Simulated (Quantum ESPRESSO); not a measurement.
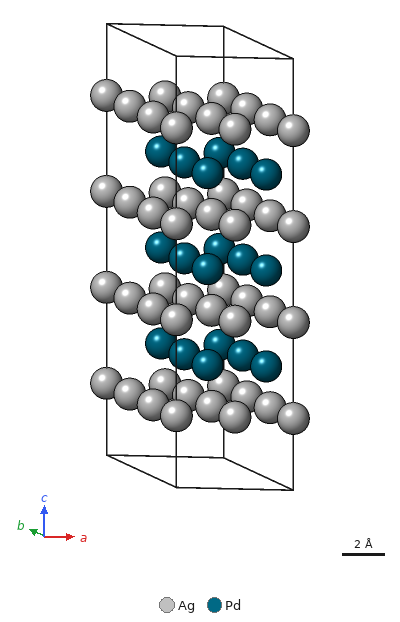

*The structure (spheres-only view of the 2 × 3 repeat of the cell, with the vacuum cut short, seen slightly off an axis). An atom can appear more than once, as a periodic image.*

Workfunction calculation, with input and output: Ag4Pd3 (part 1 of 2)

- system: Ag4Pd3 (slab, 7 atoms in the cell)
- method: Kohn-Sham DFT of a periodic cell, PBE, unnamed-code NC SR PBE, no spin polarisation (Quantum ESPRESSO 7.5)

The structure derives from a Materials Project entry.

**The program's output**
```
This program is part of the open-source Quantum ESPRESSO suite
     for quantum simulation of materials; please cite
         "P. Giannozzi et al., J. Phys.:Condens. Matter 21 395502 (2009);
         "P. Giannozzi et al., J. Phys.:Condens. Matter 29 465901 (2017);
         "P. Giannozzi et al., J. Chem. Phys. 152 154105 (2020);
          URL
     in publications or presentations arising from this work. More details at

     Message from routine setup:
     using ibrav=0 with symmetry is DISCOURAGED, use correct ibrav instead

     K-points division:     npool     =       2
     Subspace diagonalization in iterative solution of the eigenvalue problem:
     a serial algorithm will be used

     G-vector sticks info
     --------------------
     sticks:   dense  smooth     PW     G-vecs:    dense   smooth      PW
     Sum         649     649    187               135137   135137   21477

     Using Slab Decomposition

     bravais-lattice index     =            0
     lattice parameter (alat)  =       8.0000  a.u.
     unit-cell volume          =    1343.8528 (a.u.)^3
     number of atoms/cell      =            7
     number of atomic types    =            2
     number of electrons       =       130.00
     number of Kohn-Sham states=           82
     kinetic-energy cutoff     =      82.0000  Ry
     charge density cutoff     =     328.0000  Ry
     scf convergence threshold =      7.0E-09
     mixing beta               =       0.3000
     number of iterations used =            8  local-TF  mixing
     Exchange-correlation= PBE
                           (   1   4   3   4   0   0   0)

     celldm(1)=   8.000000  celldm(2)=   0.000000  celldm(3)=   0.000000
     celldm(4)=   0.000000  celldm(5)=   0.000000  celldm(6)=   0.000000

     crystal axes: (cart. coord. in units of alat)
               a(1) = (   0.664730   0.000000   0.000000 )
               a(2) = (  -0.332365   0.575673   0.000000 )
               a(3) = (   0.000000   0.000000   6.858991 )

     reciprocal axes: (cart. coord. in units 2 pi/alat)
               b(1) = (  1.504370  0.868548 -0.000000 )
               b(2) = (  0.000000  1.737096  0.000000 )
               b(3) = (  0.000000 -0.000000  0.145794 )

     PseudoPot. # 1 for Ag read from file:
     Ag.upf
     Pseudo is Norm-conserving + core correction, Zval = 19.0
    unnamed make-channels, of a published file: Generated using ONCVPSP code by D. R.
     Using radial grid of 1538 points,  7 beta functions with:
                l(1) =   0
                l(2) =   0
                l(3) =   1
                l(4) =   1
                l(5) =   2
                l(6) =   2
                l(7) =   3

     PseudoPot. # 2 for Pd read from file:
     Pd.upf
     Pseudo is Norm-conserving + core correction, Zval = 18.0
    unnamed make-channels, of a published file: Generated using ONCVPSP code by D. R.
     Using radial grid of 1252 points,  7 beta functions with:
                l(1) =   0
                l(2) =   0
                l(3) =   1
                l(4) =   1
                l(5) =   2
                l(6) =   2
                l(7) =   3

     atomic species   valence    mass     pseudopotential
     Ag               19.00   107.86820     Ag( 1.00)
     Pd               18.00   106.42000     Pd( 1.00)

     12 Sym. Ops. (no inversion) found

   Cartesian axes

     site n.     atom                  positions (alat units)
         1        Ag     tau(   1) = (   0.0000000   0.0000000   1.7716182  )
         2        Pd     tau(   2) = (   0.3323651   0.1918911   2.3242439  )
         3        Ag     tau(   3) = (   0.0000000   0.0000000   2.8768696  )
         4        Pd     tau(   4) = (   0.3323651   0.1918911   3.4294953  )
         5        Ag     tau(   5) = (   0.0000000   0.0000000   3.9821210  )
         6        Pd     tau(   6) = (   0.3323651   0.1918911   4.5347467  )
         7        Ag     tau(   7) = (   0.0000000   0.0000000   5.0873724  )

     number of k points=    16  Fermi-Dirac smearing, width (Ry)=  0.0037
                       cart. coord. in units 2pi/alat
        k(    1) = (   0.0000000   0.0000000   0.0000000), wk =   0.0165289
        k(    2) = (   0.0000000   0.1579179   0.0000000), wk =   0.0991736
        k(    3) = (   0.0000000   0.3158357   0.0000000), wk =   0.0991736
        k(    4) = (   0.0000000   0.4737536   0.0000000), wk =   0.0991736
        k(    5) = (   0.0000000   0.6316714   0.0000000), wk =   0.0991736
        k(    6) = (   0.0000000   0.7895893   0.0000000), wk =   0.0991736
        k(    7) = (   0.1367609   0.2368768   0.0000000), wk =   0.0991736
        k(    8) = (   0.1367609   0.3947946   0.0000000), wk =   0.1983471
        k(    9) = (   0.1367609   0.5527125   0.0000000), wk =   0.1983471
        k(   10) = (   0.1367609   0.7106303   0.0000000), wk =   0.1983471
        k(   11) = (   0.1367609   0.8685482   0.0000000), wk =   0.0991736
        k(   12) = (   0.2735217   0.4737536   0.0000000), wk =   0.0991736
        k(   13) = (   0.2735217   0.6316714   0.0000000), wk =   0.1983471
        k(   14) = (   0.2735217   0.7895893   0.0000000), wk =   0.1983471
        k(   15) = (   0.4102826   0.7106303   0.0000000), wk =   0.0991736
        k(   16) = (   0.4102826   0.8685482   0.0000000), wk =   0.0991736

     Dense  grid:   135137 G-vectors     FFT dimensions: (  32,  32, 320)

     Initial potential from superposition of free atoms

     starting charge     129.9976, renormalised to     130.0000

     negative rho (up, down):  3.831E-05 0.000E+00
     Starting wfcs are   67 randomized atomic wfcs +   15 random wfcs

     Self-consistent Calculation

     iteration #  1     ecut=    82.00 Ry     beta= 0.30
     Davidson diagonalization with overlap
     ethr =  1.00E-02,  avg # of iterations =  6.6

     negative rho (up, down):  1.627E-03 0.000E+00

     total energy              =   -2051.85284473 Ry
     estimated scf accuracy    <       2.73850077 Ry

     iteration #  2     ecut=    82.00 Ry     beta= 0.30
     Davidson diagonalization with overlap
     ethr =  2.11E-03,  avg # of iterations =  1.0

     negative rho (up, down):  2.383E-03 0.000E+00

     total energy              =   -2051.80142588 Ry
     estimated scf accuracy    <       0.54841228 Ry

     iteration #  3     ecut=    82.00 Ry     beta= 0.30
     Davidson diagonalization with overlap
     ethr =  4.22E-04,  avg # of iterations =  2.3

     negative rho (up, down):  8.011E-04 0.000E+00

     total energy              =   -2051.84327152 Ry
     estimated scf accuracy    <       0.04459680 Ry

     iteration #  4     ecut=    82.00 Ry     beta= 0.30
     Davidson diagonalization with overlap
     ethr =  3.43E-05,  avg # of iterations =  5.2

     negative rho (up, down):  1.143E-04 0.000E+00

     total energy              =   -2051.84490201 Ry
     estimated scf accuracy    <       0.00853091 Ry

     iteration #  5     ecut=    82.00 Ry     beta= 0.30
     Davidson diagonalization with overlap
     ethr =  6.56E-06,  avg # of iterations =  4.4

     total energy              =   -2051.84509233 Ry
     estimated scf accuracy    <       0.00250101 Ry

     iteration #  6     ecut=    82.00 Ry     beta= 0.30
     Davidson diagonalization with overlap
     ethr =  1.92E-06,  avg # of iterations =  6.2

     total energy              =   -2051.84509347 Ry
     estimated scf accuracy    <       0.00062288 Ry

     iteration #  7     ecut=    82.00 Ry     beta= 0.30
     Davidson diagonalization with overlap
     ethr =  4.79E-07,  avg # of iterations =  3.3

     total energy              =   -2051.84513325 Ry
     estimated scf accuracy    <       0.00010604 Ry

     iteration #  8     ecut=    82.00 Ry     beta= 0.30
     Davidson diagonalization with overlap
     ethr =  8.16E-08,  avg # of iterations =  1.0

     total energy              =   -2051.84512549 Ry
     estimated scf accuracy    <       0.00005359 Ry

     iteration #  9     ecut=    82.00 Ry     beta= 0.30
     Davidson diagonalization with overlap
     ethr =  4.12E-08,  avg # of iterations =  2.0

     total energy              =   -2051.84513096 Ry
     estimated scf accuracy    <       0.00001093 Ry

     iteration # 10     ecut=    82.00 Ry     beta= 0.30
     Davidson diagonalization with overlap
     ethr =  8.41E-09,  avg # of iterations =  1.0

     total energy              =   -2051.84513448 Ry
     estimated scf accuracy    <       0.00000809 Ry

     iteration # 11     ecut=    82.00 Ry     beta= 0.30
     Davidson diagonalization with overlap
     ethr =  6.22E-09,  avg # of iterations =  2.0

     total energy              =   -2051.84513634 Ry
     estimated scf accuracy    <       0.00000209 Ry

     iteration # 12     ecut=    82.00 Ry     beta= 0.30
     Davidson diagonalization with overlap
     ethr =  1.61E-09,  avg # of iterations =  1.3

     total energy              =   -2051.84513881 Ry
     estimated scf accuracy    <       0.00000125 Ry

     iteration # 13     ecut=    82.00 Ry     beta= 0.30
     Davidson diagonalization with overlap
     ethr =  9.63E-10,  avg # of iterations =  4.3

     total energy              =   -2051.84513901 Ry
     estimated scf accuracy    <       0.00000016 Ry

     iteration # 14     ecut=    82.00 Ry     beta= 0.30
     Davidson diagonalization with overlap
     ethr =  1.26E-10,  avg # of iterations =  2.0

     total energy              =   -2051.84513904 Ry
     estimated scf accuracy    <       0.00000005 Ry

     iteration # 15     ecut=    82.00 Ry     beta= 0.30
     Davidson diagonalization with overlap
     ethr =  3.74E-11,  avg # of iterations =  1.4

     negative rho (up, down):  1.623E-06 0.000E+00

     total energy              =   -2051.84513904 Ry
     estimated scf accuracy    <       0.00000002 Ry

     iteration # 16     ecut=    82.00 Ry     beta= 0.30
     Davidson diagonalization with overlap
     ethr =  1.54E-11,  avg # of iterations =  2.0

     End of self-consistent calculation

          k = 0.0000 0.0000 0.0000 ( 16989 PWs)   bands (ev):

   -83.2463 -83.2463 -83.2462 -83.2462 -75.4281 -75.4281 -75.4119 -46.7127
   -46.7117 -46.6924 -46.6924 -46.6692 -46.6692 -46.6692 -46.6692 -46.6599
   -46.6599 -46.6599 -46.6599 -41.1013 -41.1012 -41.0873 -41.0694 -41.0694
   -41.0694 -41.0694 -41.0487 -41.0487   1.2029   1.5477   1.9805   2.1235
     2.6056   2.7025   2.9187   3.9596   3.9596   3.9763   3.9763   3.9957
     3.9957   4.0062   4.0062   4.3660   4.6930   4.8728   4.9695   4.9706
     4.9706   5.0231   5.0231   5.1283   5.1283   5.1323   5.1323   6.0066
     6.1258   6.1258   6.2113   6.2113   6.3177   6.3177   7.1057   7.5773
     7.5773   7.5924   7.5924   7.6229   7.6229   8.3355   8.8178  12.5045
    12.8272  13.7271  14.8554  15.1462  17.0651  17.1929  19.6679  19.7073
    22.2066  22.5706

          k = 0.0000 0.1579 0.0000 ( 16913 PWs)   bands (ev):

   -83.2450 -83.2450 -83.2448 -83.2448 -75.4260 -75.4260 -75.4098 -46.7109
   -46.7100 -46.6908 -46.6908 -46.6828 -46.6828 -46.6735 -46.6735 -46.6726
   -46.6726 -46.6633 -46.6633 -41.0988 -41.0987 -41.0893 -41.0893 -41.0848
   -41.0743 -41.0743 -41.0685 -41.0536   1.4490   1.7866   2.2100   2.3470
     2.7474   2.8504   3.0741   3.8709   3.8945   3.9097   3.9128   4.0904
     4.1071   4.1273   4.1388   4.3397   4.6791   4.7374   4.7765   4.9127
     4.9160   4.9698   4.9940   4.9971   5.0987   5.1021   5.1025   6.0064
     6.0437   6.1024   6.2713   6.3410   6.4379   6.4665   6.8117   7.3963
     7.4196   7.5447   7.5735   7.6161   8.0356   8.9809   9.6124  12.7032
    13.0392  13.8806  15.0013  15.3210  17.2348  17.3806  19.8651  19.8781
    22.4248  22.7617

          k = 0.0000 0.3158 0.0000 ( 16875 PWs)   bands (ev):

   -83.2414 -83.2414 -83.2412 -83.2412 -75.4202 -75.4202 -75.4041 -46.7192
   -46.7192 -46.7100 -46.7099 -46.7062 -46.7056 -46.6863 -46.6863 -46.6818
   -46.6818 -46.6725 -46.6724 -41.1425 -41.1425 -41.1216 -41.0920 -41.0920
   -41.0875 -41.0875 -41.0782 -41.0667   2.1010   2.3828   2.7268   2.8383
     3.0485   3.1587   3.3354   3.7566   3.7773   3.8092   3.8109   4.2361
     4.2750   4.3230   4.4557   4.4698   4.4918   4.4930   4.5093   4.5281
     4.8976   4.9049   4.9356   5.0372   5.0378   5.1783   5.3148   5.8874
     5.9677   5.9891   6.4094   6.6401   6.6905   6.7289   6.8043   7.4186
     7.4551   7.5226   7.5978   7.7389   8.8730  10.1018  11.0406  13.2811
    13.6791  14.3296  15.5032  15.8474  17.7559  17.9378  20.3789  20.4359
    22.1217  22.3923

          k = 0.0000 0.4738 0.0000 ( 16857 PWs)   bands (ev):

   -83.2366 -83.2366 -83.2364 -83.2364 -75.4127 -75.4127 -75.3966 -46.7667
   -46.7667 -46.7575 -46.7573 -46.7001 -46.6998 -46.6937 -46.6937 -46.6844
   -46.6844 -46.6805 -46.6805 -41.2116 -41.2116 -41.1906 -41.1046 -41.1046
   -41.0838 -41.0832 -41.0832 -41.0694   2.6258   2.7109   2.8402   2.8859
     3.2156   3.2396   3.2558   3.7670   3.8110   3.8218   4.0268   4.0373
     4.2710   4.4591   4.6762   4.7318   4.8009   4.8016   4.9033   4.9503
     4.9863   5.0209   5.0328   5.0354   5.0392   5.1991   5.3178   6.0678
     6.2520   6.5246   6.5315   6.8159   7.2665   7.2889   7.3492   7.3743
     7.4847   7.5756   7.6799   8.5310   9.8928  11.3522  12.6431  14.1801
    14.7544  15.1253  16.4439  16.7253  18.5862  18.7449  18.8917  19.1756
    19.6705  20.0369

          k = 0.0000 0.6317 0.0000 ( 16834 PWs)   bands (ev):

   -83.2322 -83.2322 -83.2320 -83.2320 -75.4058 -75.4058 -75.3896 -46.8101
   -46.8101 -46.8009 -46.8007 -46.7047 -46.7047 -46.6954 -46.6953 -46.6945
   -46.6945 -46.6752 -46.6752 -41.2748 -41.2748 -41.2537 -41.1204 -41.1204
   -41.0995 -41.0752 -41.0752 -41.0614   2.5219   2.5548   2.6334   2.6554
     2.9399   3.0557   3.2427   3.3775   3.7174   3.7588   4.0570   4.0679
     4.5825   4.5998   4.7117   4.8123   4.8562   4.8927   4.9835   5.4477
     5.4794   5.5281   5.5429   5.5524   5.5620   5.6936   5.8513   6.4045
     6.9807   7.1942   7.3540   7.5185   7.5268   7.5973   7.6319   7.9450
     7.9557   7.9887   8.3802   9.6799  11.0733  12.6008  14.2441  15.1167
    15.9351  16.0594  16.2919  16.3389  16.6820  16.9634  17.7572  17.8592
    18.4355  19.2051

          k = 0.0000 0.7896 0.0000 ( 16852 PWs)   bands (ev):

   -83.2296 -83.2296 -83.2294 -83.2294 -75.4017 -75.4017 -75.3855 -46.8358
   -46.8358 -46.8267 -46.8264 -46.7112 -46.7112 -46.7019 -46.7018 -46.6913
   -46.6911 -46.6720 -46.6720 -41.3121 -41.3121 -41.2909 -41.1297 -41.1297
   -41.1089 -41.0704 -41.0704 -41.0566   2.3819   2.4099   2.4827   2.4992
     2.7690   2.8761   3.0956   3.1663   3.7242   3.7285   4.0063   4.0294
     4.4432   4.5203   4.6478   4.7794   4.8071   4.8520   5.1199   5.6527
     5.8668   5.8860   5.8882   5.8965   5.9050   6.1545   6.4520   6.9812
     7.1016   7.3023   7.3739   7.5066   8.3633   8.3643   8.3930   9.1402
     9.2102   9.2645   9.5922  10.8131  11.6227  12.1887  13.8411  13.8412
    14.9058  15.3358  16.0297  16.1811  16.6131  16.7539  17.6765  17.8919
    18.5765  19.2558

          k = 0.1368 0.2369 0.0000 ( 16905 PWs)   bands (ev):

   -83.2425 -83.2425 -83.2423 -83.2423 -75.4220 -75.4220 -75.4059 -46.7077
   -46.7071 -46.7070 -46.7069 -46.6977 -46.6977 -46.6877 -46.6877 -46.6797
   -46.6797 -46.6704 -46.6704 -41.1246 -41.1246 -41.1038 -41.0941 -41.0941
   -41.0846 -41.0846 -41.0802 -41.0638   1.9091   2.2216   2.6141   2.7431
     2.9873   3.0964   3.2973   3.7116   3.7336   3.7536   3.7552   4.2237
     4.3337   4.3918   4.4134   4.4142   4.4218   4.4706   4.6083   4.6314
     4.8338   4.9001   4.9648   5.0492   5.0570   5.1688   5.3006   5.8611
     5.8938   5.9179   6.5014   6.5822   6.6173   6.6472   6.7247   7.3923
     7.4782   7.5241   7.5897   7.5992   8.6340   9.7877  10.6369  13.0920
    13.4655  14.1807  15.3285  15.6723  17.5828  17.7544  20.2178  20.2527
    22.8322  23.1172

          k = 0.1368 0.3948 0.0000 ( 16878 PWs)   bands (ev):
```

Cost: the Quantum ESPRESSO run behind this took 4.9 min of wall time on 2 MPI ranks of Intel Xeon Platinum 8488C (Sapphire Rapids). The host was shared, so the time is rough.
